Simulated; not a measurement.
# Run report: Al11CrGa12As24 (charge +1), geometry relaxation (part 1 of 3)

- system: Al11CrGa12As24 (defect cell, 48 atoms in the cell, total charge +1)
- method: DFT PBE, scalar-relativistic, plane waves, PAW, spin-polarised

The structure derives from a Materials Project entry. It belongs to a series of runs on one base structure; here: Cr on a Al site (a), charge +1, atoms relaxed at the host's cell, started again with a moment of 4 μB.

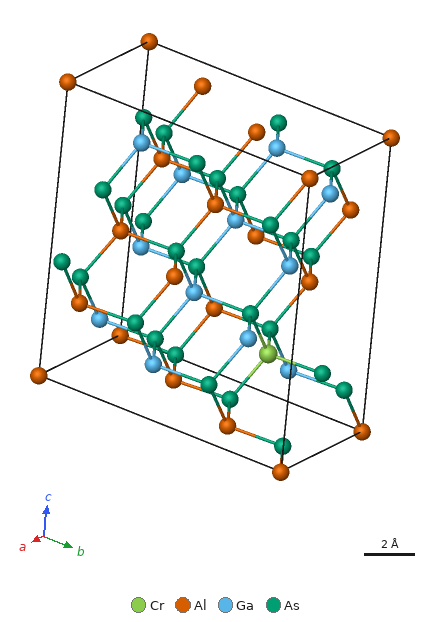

**Figure 1.** The starting structure (ball-and-stick view of the cell of the calculation, seen slightly off an axis). An atom can appear more than once, as a periodic image.

### Input
```yaml
crystal:
  lattice:
    - [6.0857725796, -5.8560373951, 6.6239081436]
    - [6.0857725796, 5.8560373951, -6.6239081436]
    - [-6.0857725796, 8.1984523531, 6.6239081437]
  atoms:
    - { symbol: Cr, position: [0.5002278789, 0.7496629929, 0.2498908718], spin: 4.0 }
    - { symbol: Al, position: [0.8347115216, 0.0825037814, 0.2494124817] }
    - { symbol: Al, position: [0.3342826018, 0.834892964, 0.5002351388] }
    - { symbol: Al, position: [0.6653421748, 0.165952537, 0.5002351388] }
    - { symbol: Al, position: [0.1662947442, 0.9177050661, 0.7493318808] }
    - { symbol: Al, position: [0.4998816953, 0.2504408556, 0.7503225509] }
    - { symbol: Al, position: [0.9984456643, -0.0007962083, 0.997649456] }
    - { symbol: Al, position: [0.1669087003, 0.4147009601, 0.2494124817] }
    - { symbol: Al, position: [1.0001682058, 0.500786407, 0.5009546128] }
    - { symbol: Al, position: [0.8316268146, 0.5830371366, 0.7493318808] }
    - { symbol: Al, position: [0.3328691694, 0.3319320069, 1.00129269] }
    - { symbol: Al, position: [0.6693606831, 0.6684235206, 1.00129269] }
    - { symbol: Ga, position: [0.7485369728, 0.8770796912, 0.625616664] }
    - { symbol: Ga, position: [0.0841142875, 0.2089843813, 0.6261770277] }
    - { symbol: Ga, position: [0.5838910117, 0.9590029752, 0.8754052519] }
    - { symbol: Ga, position: [0.9164022767, 0.2915142402, 0.8754052519] }
    - { symbol: Ga, position: [0.4143170827, 0.0391315754, 0.123287042] }
    - { symbol: Ga, position: [0.7512050505, 0.374222865, 0.1254279155] }
    - { symbol: Ga, position: [0.2502412055, 0.1246668486, 0.3749080541] }
    - { symbol: Ga, position: [0.4171926464, 0.5420627402, 0.6261770277] }
    - { symbol: Ga, position: [0.2494993132, 0.6262349159, 0.8757342291] }
    - { symbol: Ga, position: [0.0841554666, 0.7089699592, 0.123287042] }
    - { symbol: Ga, position: [0.580920396, 0.4560258539, 0.3739444334] }
    - { symbol: Ga, position: [0.9179185796, 0.7930240374, 0.3739444334] }
    - { symbol: As, position: [0.1861097097, 0.9690279701, 0.1551376798] }
    - { symbol: As, position: [0.5215394404, 0.3010626155, 0.1564724211] }
    - { symbol: As, position: [0.0213446491, 0.0534312096, 0.4069198379] }
    - { symbol: As, position: [0.3534886283, 0.3855751888, 0.4069198379] }
    - { symbol: As, position: [0.8541064529, 0.1366516231, 0.6561107076] }
    - { symbol: As, position: [0.1878683716, 0.4693307448, 0.6571991164] }
    - { symbol: As, position: [0.6870611726, 0.2189914197, 0.9060525923] }
    - { symbol: As, position: [0.8554098057, 0.6349329808, 0.1564724211] }
    - { symbol: As, position: [0.6825697805, 0.7193919349, 0.4019617155] }
    - { symbol: As, position: [0.5194590845, 0.8020042546, 0.6561107076] }
    - { symbol: As, position: [0.0195881282, 0.5515189478, 0.9049681808] }
    - { symbol: As, position: [0.353449233, 0.8853800526, 0.9049681808] }
    - { symbol: As, position: [0.9368017153, 0.8423392578, 0.7791409731] }
    - { symbol: As, position: [0.2721841919, 0.1784556746, 0.7826077901] }
    - { symbol: As, position: [0.7715910522, 0.9271602803, 0.0313100015] }
    - { symbol: As, position: [0.1041497212, 0.2597189494, 0.0313100015] }
    - { symbol: As, position: [0.6023881871, 0.0038453551, 0.2805993337] }
    - { symbol: As, position: [0.9387438221, 0.3442929636, 0.2830367857] }
    - { symbol: As, position: [0.4377670126, 0.0941362139, 0.5319032266] }
    - { symbol: As, position: [0.6041521155, 0.5104235982, 0.7826077901] }
    - { symbol: As, position: [0.4403192159, 0.5968950451, 0.0372142609] }
    - { symbol: As, position: [0.2767539786, 0.6782111466, 0.2805993337] }
    - { symbol: As, position: [0.7705545467, 0.4267540875, 0.5308579287] }
    - { symbol: As, position: [0.1041038411, 0.760303382, 0.5308579287] }
  host:
    lattice:
      - [2.0285908599, 1.171207479, 6.6239081436]
      - [-2.0285908599, 1.171207479, 6.6239081436]
      - [0.0, -2.342414958, 6.6239081436]
    atoms:
      - { symbol: Al, position: [0.9997345872, 0.9997345872, 0.9997345872] }
      - { symbol: Ga, position: [0.5001661657, 0.5001661657, 0.5001661657] }
      - { symbol: As, position: [0.124638629, 0.124638629, 0.124638629] }
      - { symbol: As, position: [0.6254616181, 0.6254616181, 0.6254616181] }
total_charge: 1
basis:
  ecutwfc: 420
  xc_grid: 2
kpoints:
  mp_grid: { grid: [2, 2, 2], shift: [0.5, 0.5, 0.5] }
hamiltonian:
  xc: pbe
scf:
  occupations: { method: gaussian, width: 0.01 }
output:
  forces: true
  stress: false
  eigenvalues: true
  populations: true
  charged_corrections:
    defect_position: [0.49960188, 0.75006635, 0.24966823]
    epsilon: [[14.0948, 0.0, 0.0], [0.0, 14.0948, 0.0], [0.0, 0.0, 13.9159]]
  write_density: true
  write_potential: true
  elf: true
  volumetric_format: npy
magnetization:
  spin_polarized: true
relax:
  adjacent_minimum: "off"
  f_tol: 0.025
  max_steps: 45
```

Launched with:
```bash
dft run input.yaml --threads 4 --pin off --max-ram 10240MiB --backend cpu --events-out ev --progress --plain --runs-dir out
```

### Log
```
Engine: dft, x86_64-unknown-linux-gnu
Pseudopotentials: kind: paw
Pseudopotential: Cr, paw, valence charge 14, recommended cutoff 420 eV (normal), Cr.paw
Pseudopotential: Al, paw, valence charge 3, recommended cutoff 420 eV (normal), Al.paw
Pseudopotential: Ga, paw, valence charge 13, recommended cutoff 420 eV (normal), Ga.paw
Pseudopotential: As, paw, valence charge 15, recommended cutoff 420 eV (normal), As.paw
Functional definition: PBE
  parameter kappa = 0.804
  parameter beta = 0.06672455060314922
  exchange = pbe_x(kappa = kappa, mu = beta*pi^2/3)
  correlation = pbe_c(beta = beta)
Crystal: 48 atoms, lattice volume = 1133.118 Å³
Basis set: ecut = 420 eV, 22165 PW (Γ), exchange–correlation on 144×144×180 points (8 copies of the dense FFT grid, shifted against one another)
Bands: 340, of which v1, the nominal top of the filled ones, is band 281 counted from 1 (280 counted from 0)
Symmetry: 2 space group operations
Space group: Cm (ITA 8), of the structure as read, at distance tolerance 1.0e-4 Å
Magnetic group: BNS 8.32 (UNI 39), of the structure as read, at distance tolerance 1.0e-4 Å
k-points: 4 of 8 (time reversal used)
Non-local potential: Cr, projectors of the file, l = 0: 3, l = 1: 2, l = 2: 3, l = 3: 1
Non-local potential: Al, projectors of the file, l = 0: 2, l = 1: 2, l = 2: 1
Non-local potential: Ga, projectors of the file, l = 0: 2, l = 1: 2, l = 2: 3, l = 3: 1
Non-local potential: As, projectors of the file, l = 0: 2, l = 1: 2, l = 2: 3, l = 3: 1
PAW form: soft (Blöchl's): semilocal exchange-correlation on the pseudo side does not see the compensation charge
PAW one-centre angular grid: Cr, 590 points (default); XC on 64 Gauss nodes
PAW one-centre angular grid: Al, 110 points (default); XC on 64 Gauss nodes
PAW one-centre angular grid: Ga, 590 points (default); XC on 64 Gauss nodes
PAW one-centre angular grid: As, 590 points (default); XC on 64 Gauss nodes
Initial density: superposition of atomic densities (chi_scale 0.1, normalization cell)
Starting moments: Σ|m| = 4 μB on 1 of 48 sites
Initial wavefunctions: pseudopotential atomic-orbital guess
Functional: x = pbe(κ = 0.804, μ = 0.2195149727645171), c = pbe(β = 0.06672455060314922)
SCF iter   1: F=—  HF=-171263.258783 eV  |F-HF|=—  |Δ(HF+E_count)|=         —  Δρ=2.48e-2 (↑2.48e-2 ↓1.93e-2)  dr2=2.49e1  dr2_m=6.49e-1  M=2.000 μB ∫|m|=3.946 μB  β_m=0.30  ethr=3.10e-3  ⟨swp⟩=5.6  Hψ=9205  notcnv=0  defer=92
Mixer restart at iter 1: flushing history
preconditioner: auto → Resta (q_TF=auto, 2.427 Å⁻¹)  ε∞=3.6  [insulator: Δε(μ)=0.600 eV  Ē_g=12.021 eV  σ=0.010 eV  W_gap=1.00  n_scr=272 (ndim 8)  ℏωp=19.5 eV  f_vac=0.000  D(μ)=0.00/eV (n_scr^D=0)  ε∞_Penn≈3.6]
spin=Collinear: Resta preconditioning applied to the charge; magnetization (m = ρ↑ − ρ↓) channel mixes plain (no charge-response kernel on spin).
SCF iter   2: F=—  HF=-171260.695242 eV  |F-HF|=—  |Δ(HF+E_count)|=    2.56e0  Δρ=1.42e-2 (↑1.40e-2 ↓1.42e-2)  dr2=9.64e0  dr2_m=1.23e-1  M=2.000 μB ∫|m|=4.145 μB  β_m=0.48  ethr=3.10e-3  ⟨swp⟩=3.0  Hψ=5444  notcnv=0  defer=429
SCF iter   3: F=—  HF=-171258.996658 eV  |F-HF|=—  |Δ(HF+E_count)|=    1.70e0  Δρ=8.51e-3 (↑8.51e-3 ↓5.74e-3)  dr2=2.13e0  dr2_m=1.11e-1  M=2.000 μB ∫|m|=3.898 μB  β_m=0.51  ethr=1.72e-3  ⟨swp⟩=3.0  Hψ=5238  notcnv=0  defer=429
SCF iter   4: F=—  HF=-171258.820601 eV  |F-HF|=—  |Δ(HF+E_count)|=   1.76e-1  Δρ=2.33e-3 (↑1.60e-3 ↓2.33e-3)  dr2=1.58e-1  dr2_m=1.09e-2  M=2.000 μB ∫|m|=3.843 μB  β_m=0.63  ethr=3.78e-4  ⟨swp⟩=3.5  Hψ=5055  notcnv=0  defer=429
SCF iter   5: F=—  HF=-171258.897627 eV  |F-HF|=—  |Δ(HF+E_count)|=         —  Δρ=2.58e-3 (↑2.58e-3 ↓1.50e-3)  dr2=3.64e-2  dr2_m=3.89e-2  M=2.000 μB ∫|m|=3.507 μB  β_m=0.63  ethr=2.81e-5  ⟨swp⟩=3.2  Hψ=5252  notcnv=0  defer=428
SCF iter   6: F=—  HF=-171258.908329 eV  |F-HF|=—  |Δ(HF+E_count)|=   1.07e-2  Δρ=1.26e-3 (↑1.26e-3 ↓5.66e-4)  dr2=1.13e-2  dr2_m=7.64e-3  M=2.000 μB ∫|m|=3.445 μB  β_m=0.82  ethr=6.47e-6  ⟨swp⟩=2.5  Hψ=5030  notcnv=0  defer=428
SCF iter   7: F=—  HF=-171258.913285 eV  |F-HF|=—  |Δ(HF+E_count)|=   4.96e-3  Δρ=2.77e-4 (↑2.77e-4 ↓1.54e-4)  dr2=1.13e-3  dr2_m=2.63e-4  M=2.000 μB ∫|m|=3.407 μB  β_m=0.69  ethr=2.01e-6  ⟨swp⟩=2.6  Hψ=5085  notcnv=0  defer=429
SCF iter   8: F=—  HF=-171258.912924 eV  |F-HF|=—  |Δ(HF+E_count)|=   3.62e-4  Δρ=7.61e-5 (↑7.46e-5 ↓7.61e-5)  dr2=1.18e-4  dr2_m=3.09e-5  M=2.000 μB ∫|m|=3.397 μB  β_m=0.69  ethr=2.02e-7  ⟨swp⟩=2.0  Hψ=5005  notcnv=0  defer=429
SCF iter   9: F=—  HF=-171258.913080 eV  |F-HF|=—  |Δ(HF+E_count)|=   1.57e-4  Δρ=2.25e-5 (↑1.96e-5 ↓2.25e-5)  dr2=1.64e-5  dr2_m=2.04e-6  M=2.000 μB ∫|m|=3.390 μB  β_m=0.81  ethr=2.11e-8  ⟨swp⟩=2.5  Hψ=4036  notcnv=0  defer=428
SCF iter  10: F=-171258.913119 eV  HF=-171258.913119 eV  |F-HF|=6.32e-7  |Δ(HF+E_count)|=   3.89e-5  Δρ=6.14e-6 (↑6.14e-6 ↓4.45e-6)  dr2=2.35e-6  dr2_m=2.95e-8  M=2.000 μB ∫|m|=3.387 μB  ethr=2.78e-9  ⟨swp⟩=13.8  Hψ=24175  notcnv=0
SCF 1 converged in 10 iterations: F = -171258.913119 eV  dr2 = 2.35e-6
  greatest PAW one-centre occupation: 1.000 electrons in one spin orbital (limit 2), on the Cr atom at site 0 (counted from 0), in its partial waves of l = 0
relax step   1: F+E_penalty+E_count = -171258.91311871 eV  Δ(F+E_penalty+E_count) = +0.000e0 eV  max|allowed force component| = 1.999e-3 eV/Å  Δτ_max = 0.0000 Å  (10 SCF iters, dr2 threshold 1.56e-5 eV, accepted)
Initial density: handed on by an earlier stage of this run
Starting moments: Σ|m| = 4 μB on 1 of 48 sites; this step starts from the density that it was given
Initial wavefunctions: those handed on with the density
iter 1 solved again at ethr=2.33e-10 eV; its pass at ethr=3.10e-3 eV (dr2=1.31e-6 eV) is discarded
SCF iter   1: F=—  HF=-171258.913119 eV  |F-HF|=—  |Δ(HF+E_count)|=         —  Δρ=4.23e-6 (↑4.23e-6 ↓3.88e-6)  dr2=1.31e-6  dr2_m=1.94e-8  M=2.000 μB ∫|m|=3.386 μB  β_m=0.65  ethr=2.33e-10  ⟨swp⟩=1.0  Hψ=6321  notcnv=0
preconditioner: auto → Resta (q_TF=auto, 2.427 Å⁻¹)  ε∞=3.6  [insulator: Δε(μ)=0.495 eV  Ē_g=12.083 eV  σ=0.010 eV  W_gap=1.00  n_scr=272 (ndim 8)  ℏωp=19.5 eV  f_vac=0.043  D(μ)=0.00/eV (n_scr^D=0)  ε∞_Penn≈3.6]
spin=Collinear: Resta preconditioning applied to the charge; magnetization (m = ρ↑ − ρ↓) channel mixes plain (no charge-response kernel on spin).
SCF iter   2: F=—  HF=-171258.913120 eV  |F-HF|=—  |Δ(HF+E_count)|=   7.49e-7  Δρ=2.33e-6 (↑2.33e-6 ↓2.25e-6)  dr2=2.56e-7  dr2_m=6.98e-9  M=2.000 μB ∫|m|=3.386 μB  β_m=0.48  ethr=2.33e-10  ⟨swp⟩=2.0  Hψ=4936  notcnv=0
SCF iter   3: F=—  HF=-171258.913120 eV  |F-HF|=—  |Δ(HF+E_count)|=   2.87e-7  Δρ=1.85e-6 (↑1.85e-6 ↓1.78e-6)  dr2=1.90e-7  dr2_m=1.54e-9  M=2.000 μB ∫|m|=3.386 μB  β_m=0.71  ethr=4.55e-11  ⟨swp⟩=2.0  Hψ=4922  notcnv=0
SCF iter   4: F=-171258.913121 eV  HF=-171258.913121 eV  |F-HF|=3.75e-8  |Δ(HF+E_count)|=   2.60e-7  Δρ=9.30e-7 (↑9.30e-7 ↓7.88e-7)  dr2=4.16e-8  dr2_m=7.42e-10  M=2.000 μB ∫|m|=3.386 μB  ethr=1.78e-11  ⟨swp⟩=5.9  Hψ=15602  notcnv=0
SCF 2 converged in 4 iterations: F = -171258.913121 eV  dr2 = 4.16e-8
relax step   2: F+E_penalty+E_count = -171258.91312062 eV  Δ(F+E_penalty+E_count) = -1.914e-6 eV  max|allowed force component| = 2.059e-3 eV/Å  Δτ_max = 0.0000 Å  (4 SCF iters, accepted)
```

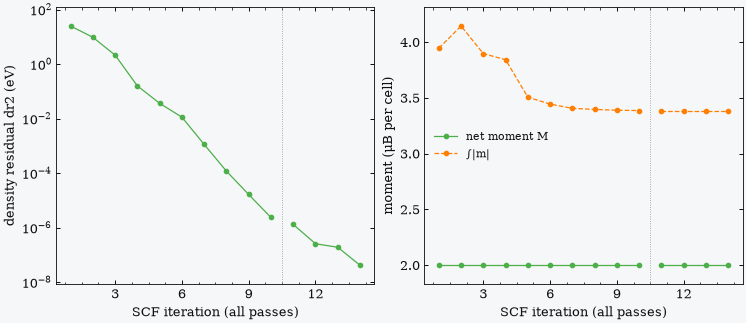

**Figure 2.** Convergence of the self-consistent field: density residual dr2 and magnetic moment against the SCF iteration. The dotted lines part the SCF passes of the relaxation: geometry steps, rejected trials and re-solves on a re-selected basis. The passes take 10 and 4 iterations. The net moment stays at 2.0 μB per cell.

```
SCF converged after 4 iterations
Magnetization: 2.0000 μB (282.0000 up, 280.0000 down)
Absolute magnetization: 3.3754 μB (∫|ρ↑−ρ↓|, with the PAW one-centre terms)
Spin contamination: 0.3105 ħ² per cell (⟨S²⟩ above its minimum at these occupations)
Per-site moments (μB) at R_I (Å): [(2.2624680972229854, 0.9964484458646944), (0.0024196576018931984, 1.0198192638819643), (0.0026360248631577296, 1.01945745458545), (0.0026360248631575995, 1.0194574545854485), (-0.0014013049475030803, 1.0222870197741503), (-0.00024721478911201824, 1.021653293938267), (-0.0017977414842403013, 1.022007896404801), (0.002419657601893262, 1.0198192638819639), (-0.0003829841691287708, 1.0230044778813132), (-0.0014013049475033196, 1.0222870197741483), (0.0022264487462097067, 1.0196496829969033), (0.002226448746209428, 1.0196496829969026), (0.002660399169673027, 1.0224463893832563), (-0.00017034050558635796, 1.0247151384490703), (-0.0007587326747617904, 1.023908484807452), (-0.00075873267476178, 1.0239084848074511), (0.0030716479117824463, 1.0219273619745852), (-0.00023197187352777242, 1.0238059827832162), (-0.0012142101274942314, 1.0247854079650707), (-0.00017034050558654767, 1.0247151384490691), (0.0031357133502149023, 1.0224201172627276), (0.0030716479117825287, 1.0219273619745846), (0.0032588885336528534, 1.0221618008832398), (0.0032588885336530824, 1.0221618008832398), (-0.003729892360377818, 1.0225973333633063), (-0.008573357973374425, 1.0221618008832398), (-0.002867516789279768, 1.0198192638819643), (-0.0028675167892798013, 1.0198192638819639), (-0.00302812127286086, 1.0217813364756387), (-0.0077442173985589665, 1.0248584417053936), (-0.0020915194501785997, 1.0228852732430969), (-0.008573357973374433, 1.0221618008832398), (-0.06610087554785797, 0.9964484458646944), (-0.0030281212728612288, 1.0217813364756378), (-0.0026368479561645676, 1.0219273619745846), (-0.0026368479561646903, 1.0219273619745852), (-0.008958649804134198, 1.0222870197741483), (-0.006326664497267661, 1.021653293938267), (-0.002605041635857147, 1.0196496829969026), (-0.0026050416358573162, 1.0196496829969033), (-0.06198842014588545, 1.0000199038045758), (-0.01140660132412167, 1.0232415777306099), (-0.002899993268180409, 1.0194574545854485), (-0.006326664497267807, 1.0216532939382685), (-0.062628295273559, 0.9987376424467637), (-0.06198842014588493, 1.0000199038045747), (-0.012579955108443421, 1.0230044778813137), (-0.012579955108443498, 1.0230044778813132)]
Free energy (F): -171258.913121 eV
Harris-Foulkes:  -171258.913121 eV  (|F-HF|=3.75e-8)
Internal energy: -171258.913121 eV  (E = F + TS)
E sigma→0 (E₀):  -171258.913121 eV
Fermi energy:    6.863886 eV
--- Per-component energies (eV) ---
  E_band       = -7567.977891
  E_kinetic    = 4431.045007
  E_local      = -79543.679150  (includes V_loc(G=0)·N_el)
  E_nonlocal   = -10796.586909
  E_hartree    = 40538.746596
  E_xc         = -3284.363703
  E_vxc        = -3065.281782  (∫ρ·V_xc dr)
  E_paw        = -74261.606042  (= ΣΔE_a)
  E_vpaw       = 329.059691  (= ΣTr[D̂ρ^β])
  E_aug_tail   = -0.000899  (compensation charges beyond the density's cutoff)
  E_ewald      = -48342.468020
  E_smearing   = -0.000000  (= −TS)
  E_closure    = 0.000000  (closes the sum)
  E_deformation_potential = 13.053685  (in the stress; not in F)
  Σ components = -171258.913121   (vs F -171258.913121, Δ=0.00e0)
```

Timing: the PBE relaxation behind this (48 atoms in its input) took 3.3 min on 4 threads of Intel Xeon 6975P-C (Granite Rapids), with a peak memory of 7.1 GiB. The machine was shared with other jobs. The program was a development build.
